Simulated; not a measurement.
Run report: Mn$_{2}$CO$_{4}$, single-point calculation (part 1 of 2)

Mn$_{2}$CO$_{4}$ (Imma, 14 atoms in the cell), computed with DFT PBE, scalar-relativistic, plane waves, PAW, spin-polarised.

The structure was made by swapping elements on the sites of another compound; it need not be a known phase. It belongs to a series of runs on one base structure; here: Sn replaced by C, lengths x 0.944, a random strain and shift of atoms within the space group. Figures and captions count atoms from 1; the log counts them from 0 in places.

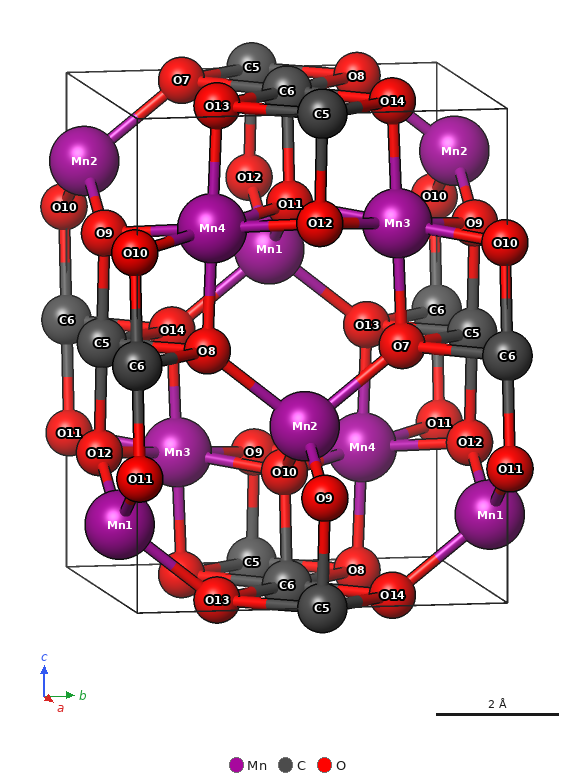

Fig. 1: The input geometry (ball-and-stick view of the cell 2 times as large as that of the calculation, set on its symmetry axes, seen slightly off an axis; atoms are numbered from 1 in the order of the input). Near neighbours in the crystal (not all of them lie inside the picture): Mn has 4 O at 1.93 to 2.09 Å; Mn has 6 O at 2.00 to 2.03 Å; C has 6 O at 1.86 to 2.07 Å; O has 2 C at 2.07 Å and 2 Mn at 2.03 to 2.09 Å; O has 1 C at 1.86 Å and 3 Mn at 1.93 to 2.00 Å.

**Key numbers**

```tsv
quantity	value
outcome	converged
space group (tolerance 0.01 Å)	Imma (74)
electrons treated	116
free energy	−20622.1765 eV
Fermi energy	9.736 eV
gap on the k-point mesh	none (metallic)
net moment of the cell	16.00 μB
integrated absolute moment	16.25 μB
pressure	−5.86 GPa
largest force (length of the vector)	1.568 eV/Å
hardware	2 threads of Arm Neoverse V2, 24 GiB of memory available, shared host
wall time	26 s (CPU time 49 s)
peak memory	0.64 GiB
```

**The input**
```yaml
crystal:
  lattice:
    - [-3.1073261325, 2.9019093331, 4.1019072706]
    - [3.1073261325, -2.9019093331, 4.1019072706]
    - [3.1073261325, 2.9019093331, -4.1019072706]
  atoms:
    - { symbol: Mn, position: [0.5945219596, 0.8445219596, 0.75], spin: 4.0 }
    - { symbol: Mn, position: [0.4054780404, 0.1554780404, 0.25], spin: 4.0 }
    - { symbol: Mn, position: [0.0, 0.0, 0.5], spin: 4.0 }
    - { symbol: Mn, position: [0.0, 0.5, 0.0], spin: 4.0 }
    - { symbol: C, position: [0.0, 0.5, 0.5] }
    - { symbol: C, position: [0.5, 0.5, 0.0] }
    - { symbol: O, position: [0.2476721613, 0.2607934144, 0.513121253] }
    - { symbol: O, position: [0.2476721613, 0.7345509083, 0.986878747] }
    - { symbol: O, position: [0.8108285783, 0.2746288931, 0.5361996852] }
    - { symbol: O, position: [0.238429208, 0.2746288931, 0.9638003148] }
    - { symbol: O, position: [0.761570792, 0.7253711069, 0.0361996852] }
    - { symbol: O, position: [0.1891714217, 0.7253711069, 0.4638003148] }
    - { symbol: O, position: [0.7523278387, 0.2654490917, 0.013121253] }
    - { symbol: O, position: [0.7523278387, 0.7392065856, 0.486878747] }
basis:
  ecutwfc: 420
kpoints:
  mp_grid: { grid: [4, 4, 4] }
hamiltonian:
  xc: pbe
scf:
  occupations: { method: gaussian, width: 0.1 }
  lower_state_search: "off"
output:
  forces: true
  stress: true
  eigenvalues: true
  populations: true
magnetization:
  spin_polarized: true
```

Launch command:
```bash
dft run input.yaml --threads 2 --pin off --max-ram 3584MiB --backend cpu --events-out ev --progress --plain --runs-dir out
```

**The program's output**
```
Engine: dft, aarch64-unknown-linux-gnu
Pseudopotentials: kind: paw
Pseudopotential: Mn, paw, valence charge 15, recommended cutoff 420 eV (normal), Mn.paw
Pseudopotential: C, paw, valence charge 4, recommended cutoff 420 eV (normal), C.paw
Pseudopotential: O, paw, valence charge 6, recommended cutoff 420 eV (normal), O.paw
Functional definition: PBE
  parameter kappa = 0.804
  parameter beta = 0.06672455060314922
  exchange = pbe_x(kappa = kappa, mu = beta*pi^2/3)
  correlation = pbe_c(beta = beta)
Crystal: 14 atoms, lattice volume = 147.951 Å³
Basis set: ecut = 420 eV, 2899 PW (Γ), exchange–correlation on 80×80×80 points (8 copies of the dense FFT grid, shifted against one another)
Bands: 80, of which v1, the nominal top of the filled ones, is band 58 counted from 1 (57 counted from 0)
Symmetry: 8 space group operations
Space group: Imma (ITA 74), of the structure as read, at distance tolerance 5.3e-5 Å
Magnetic group: BNS 74.554 (UNI 652), of the structure as read, at distance tolerance 5.3e-5 Å
k-points: 18 of 64
Non-local potential: Mn, projectors of the file, l = 0: 3, l = 1: 2, l = 2: 3, l = 3: 1
Non-local potential: C, projectors of the file, l = 0: 2, l = 1: 2, l = 2: 1
Non-local potential: O, projectors of the file, l = 0: 2, l = 1: 2, l = 2: 1
PAW form: soft (Blöchl's): semilocal exchange-correlation on the pseudo side does not see the compensation charge
PAW one-centre angular grid: Mn, 590 points (default); XC on 64 Gauss nodes
PAW one-centre angular grid: C, 110 points (default); XC on 64 Gauss nodes
PAW one-centre angular grid: O, 110 points (default); XC on 64 Gauss nodes
Initial density: superposition of atomic densities (chi_scale 0.1, normalization cell, long waves kept (reshape's long-wave potential 0.19 eV rms))
Starting moments: Σ|m| = 16 μB on 4 of 14 sites
Initial wavefunctions: pseudopotential atomic-orbital guess
Functional: x = pbe(κ = 0.804, μ = 0.2195149727645171), c = pbe(β = 0.06672455060314922)
SCF iter   1: F=—  HF=-20665.756636 eV  |F-HF|=—  |Δ(HF+E_count)|=         —  Δρ=4.47e-1 (↑1.79e-1 ↓4.47e-1)  dr2=6.79e2  dr2_m=3.37e1  M=4.087 μB ∫|m|=4.564 μB  β_m=0.30  ethr=3.10e-3  ⟨swp⟩=5.1  Hψ=9080  notcnv=0  defer=42
preconditioner: auto → Kerker (q_TF=auto, 2.620 Å⁻¹)  [metal: Δε(μ)=0.004 eV  Ē_g=10.412 eV  σ=0.100 eV  W_gap=0.02  n_scr=54 (ndim 8)  ℏωp=28.0 eV  f_vac=0.000  D(μ)=12.44/eV (n_scr^D=148)]
spin=Collinear: Kerker preconditioning applied to the charge; magnetization (m = ρ↑ − ρ↓) channel mixes plain (no charge-response kernel on spin).
SCF iter   2: F=—  HF=-20638.129205 eV  |F-HF|=—  |Δ(HF+E_count)|=    2.76e1  Δρ=1.46e-1 (↑1.46e-1 ↓1.26e-1)  dr2=8.13e1  dr2_m=1.07e0  M=16.000 μB ∫|m|=16.091 μB  β_m=0.30  ethr=3.10e-3  ⟨swp⟩=5.0  Hψ=7813  notcnv=0  defer=379
SCF iter   3: F=—  HF=-20624.201010 eV  |F-HF|=—  |Δ(HF+E_count)|=    1.39e1  Δρ=6.77e-2 (↑5.23e-2 ↓6.77e-2)  dr2=1.61e1  dr2_m=4.59e-1  M=16.000 μB ∫|m|=16.143 μB  β_m=0.30  ethr=3.10e-3  ⟨swp⟩=4.0  Hψ=6543  notcnv=0  defer=278
Mixer restart at iter 3: flushing history
spin-set hold released at iteration 3 (the charge has settled, or the pull on large starting moments outlasts its swing): the magnetisation degrees of freedom join the quasi-Newton model from the next iteration; the mixer history was flushed
SCF iter   4: F=—  HF=-20621.956213 eV  |F-HF|=—  |Δ(HF+E_count)|=    2.24e0  Δρ=2.97e-2 (↑2.20e-2 ↓2.97e-2)  dr2=2.60e0  dr2_m=5.41e-1  M=15.901 μB ∫|m|=16.075 μB  β_m=0.34  ethr=3.10e-3  ⟨swp⟩=3.4  Hψ=5987  notcnv=0  defer=255
SCF iter   5: F=—  HF=-20621.983349 eV  |F-HF|=—  |Δ(HF+E_count)|=   2.71e-2  Δρ=2.12e-2 (↑1.84e-2 ↓2.12e-2)  dr2=1.06e0  dr2_m=3.10e-1  M=15.996 μB ∫|m|=16.188 μB  β_m=0.66  ethr=2.24e-3  ⟨swp⟩=2.8  Hψ=3733  notcnv=0  defer=253
SCF iter   6: F=—  HF=-20622.394824 eV  |F-HF|=—  |Δ(HF+E_count)|=   4.11e-1  Δρ=2.73e-2 (↑2.73e-2 ↓1.40e-2)  dr2=2.73e0  dr2_m=7.32e-2  M=15.950 μB ∫|m|=16.139 μB  β_m=0.52  ethr=9.15e-4  ⟨swp⟩=3.6  Hψ=6195  notcnv=0  defer=253
SCF iter   7: F=—  HF=-20622.179173 eV  |F-HF|=—  |Δ(HF+E_count)|=   2.16e-1  Δρ=6.29e-3 (↑6.29e-3 ↓3.35e-3)  dr2=1.09e-1  dr2_m=9.84e-3  M=16.000 μB ∫|m|=16.241 μB  β_m=0.58  ethr=9.15e-4  ⟨swp⟩=3.0  Hψ=4731  notcnv=0  defer=257
SCF iter   8: F=—  HF=-20622.173664 eV  |F-HF|=—  |Δ(HF+E_count)|=   5.51e-3  Δρ=1.93e-3 (↑1.93e-3 ↓1.40e-3)  dr2=1.70e-2  dr2_m=6.00e-4  M=16.000 μB ∫|m|=16.243 μB  β_m=0.62  ethr=9.36e-5  ⟨swp⟩=3.1  Hψ=4597  notcnv=0  defer=253
SCF iter   9: F=—  HF=-20622.175782 eV  |F-HF|=—  |Δ(HF+E_count)|=   2.12e-3  Δρ=1.08e-3 (↑1.06e-3 ↓1.08e-3)  dr2=1.02e-2  dr2_m=1.10e-4  M=16.000 μB ∫|m|=16.239 μB  β_m=0.72  ethr=1.47e-5  ⟨swp⟩=2.2  Hψ=3886  notcnv=0  defer=253
SCF iter  10: F=—  HF=-20622.176504 eV  |F-HF|=—  |Δ(HF+E_count)|=   7.22e-4  Δρ=5.50e-4 (↑5.50e-4 ↓4.65e-4)  dr2=2.69e-3  dr2_m=2.53e-5  M=16.000 μB ∫|m|=16.241 μB  β_m=0.72  ethr=8.80e-6  ⟨swp⟩=2.1  Hψ=3981  notcnv=0  defer=253
SCF iter  11: F=—  HF=-20622.176320 eV  |F-HF|=—  |Δ(HF+E_count)|=   1.84e-4  Δρ=2.31e-4 (↑2.31e-4 ↓1.38e-4)  dr2=1.85e-4  dr2_m=1.80e-5  M=16.000 μB ∫|m|=16.240 μB  β_m=0.79  ethr=2.32e-6  ⟨swp⟩=2.1  Hψ=3730  notcnv=0  defer=253
SCF iter  12: F=—  HF=-20622.176335 eV  |F-HF|=—  |Δ(HF+E_count)|=   1.51e-5  Δρ=8.98e-5 (↑8.98e-5 ↓7.65e-5)  dr2=6.52e-5  dr2_m=1.36e-6  M=16.000 μB ∫|m|=16.240 μB  β_m=0.89  ethr=1.60e-7  ⟨swp⟩=2.6  Hψ=4375  notcnv=0  defer=253
SCF iter  13: F=—  HF=-20622.176551 eV  |F-HF|=—  |Δ(HF+E_count)|=   2.16e-4  Δρ=1.22e-4 (↑1.22e-4 ↓1.12e-4)  dr2=8.25e-5  dr2_m=4.08e-7  M=16.000 μB ∫|m|=16.240 μB  β_m=0.89  ethr=5.62e-8  ⟨swp⟩=2.1  Hψ=4107  notcnv=0  defer=253
SCF iter  14: F=—  HF=-20622.176546 eV  |F-HF|=—  |Δ(HF+E_count)|=   5.04e-6  Δρ=9.21e-5 (↑9.21e-5 ↓6.57e-5)  dr2=3.41e-5  dr2_m=6.53e-7  M=16.000 μB ∫|m|=16.240 μB  β_m=0.87  ethr=5.62e-8  ⟨swp⟩=2.0  Hψ=3774  notcnv=0  defer=253
SCF iter  15: F=—  HF=-20622.176545 eV  |F-HF|=—  |Δ(HF+E_count)|=   1.17e-6  Δρ=5.29e-5 (↑5.29e-5 ↓3.25e-5)  dr2=1.06e-5  dr2_m=2.50e-7  M=16.000 μB ∫|m|=16.240 μB  β_m=0.93  ethr=2.94e-8  ⟨swp⟩=1.0  Hψ=2631  notcnv=0  defer=253
SCF iter  16: F=—  HF=-20622.176545 eV  |F-HF|=—  |Δ(HF+E_count)|=   3.01e-7  Δρ=4.00e-5 (↑4.00e-5 ↓1.33e-5)  dr2=4.36e-6  dr2_m=2.65e-7  M=16.000 μB ∫|m|=16.240 μB  β_m=0.62  ethr=9.10e-9  ⟨swp⟩=2.1  Hψ=3472  notcnv=0  defer=253
SCF iter  17: F=—  HF=-20622.176544 eV  |F-HF|=—  |Δ(HF+E_count)|=   4.15e-7  Δρ=1.08e-5 (↑1.08e-5 ↓6.55e-6)  dr2=5.03e-7  dr2_m=1.05e-8  M=16.000 μB ∫|m|=16.240 μB  β_m=0.60  ethr=3.76e-9  ⟨swp⟩=1.6  Hψ=2822  notcnv=0  defer=253
SCF iter  18: F=-20622.176544 eV  HF=-20622.176544 eV  |F-HF|=2.38e-8  |Δ(HF+E_count)|=   2.48e-8  Δρ=3.33e-6 (↑3.33e-6 ↓1.91e-6)  dr2=5.86e-8  dr2_m=1.79e-9  M=16.000 μB ∫|m|=16.240 μB  ethr=8.62e-11  ⟨swp⟩=8.9  Hψ=11400  notcnv=0
SCF 1 converged in 18 iterations: F = -20622.176544 eV  dr2 = 5.86e-8
  greatest PAW one-centre occupation: 1.003 electrons in one spin orbital (limit 2), on the Mn atom at site 1 (counted from 0), in its partial waves of l = 1
```

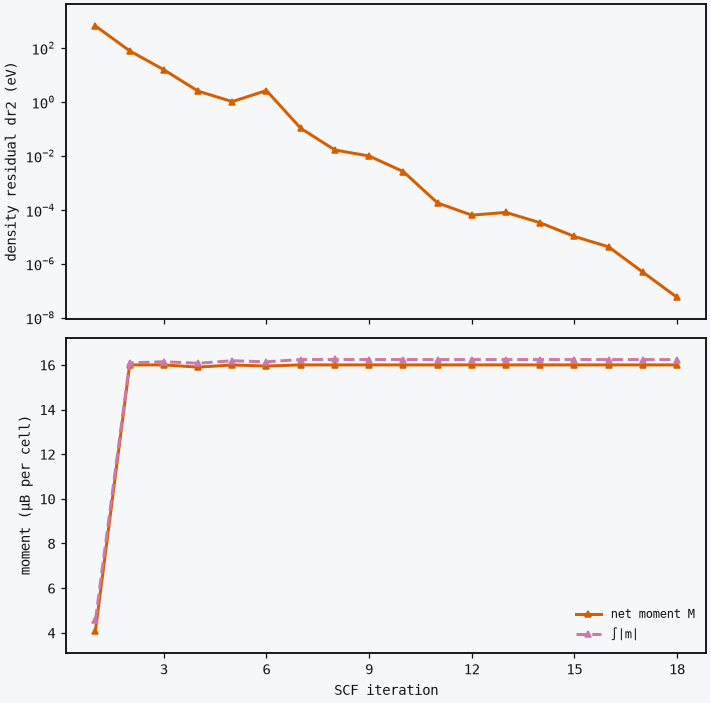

Fig. 2: Convergence of the self-consistent field: density residual dr2 and magnetic moment against the SCF iteration. The residual comes down, with one marked jump up, by a factor of about 2.5, at step 6. The net moment goes from 4.1 to 16.0 μB per cell.

```
SCF converged after 18 iterations
Magnetization: 15.9997 μB (65.9999 up, 50.0001 down)
Absolute magnetization: 16.2540 μB (∫|ρ↑−ρ↓|, with the PAW one-centre terms)
Spin contamination: 0.3970 ħ² per cell (⟨S²⟩ above its minimum at these occupations)
Per-site moments (μB) at R_I (Å): [(3.54667822247858, 0.7950214177549262), (3.54667822247858, 0.7950214177549264), (3.049041908793276, 0.824424639753032), (3.049041908793276, 0.8244246397530318), (0.04775541289561109, 0.7675805864145789), (0.04775541289561122, 0.7675805864145789), (0.005695263604360758, 0.838815496986826), (0.005695263604360783, 0.8388154969868258), (0.015605225277177422, 0.7675805864145789), (0.015605225277177675, 0.7675805864145789), (0.015605225277177788, 0.7675805864145789), (0.01560522527717736, 0.7675805864145789), (0.0056952636043606925, 0.8388154969868261), (0.005695263604360777, 0.8388154969868261)]
Free energy (F): -20622.176544 eV
Harris-Foulkes:  -20622.176544 eV  (|F-HF|=2.38e-8)
Internal energy: -20622.161050 eV  (E = F + TS)
E sigma→0 (E₀):  -20622.168797 eV
Entropy (-TS):   -0.015494 eV (-1.107 meV/atom)
Fermi energy:    9.736153 eV
```
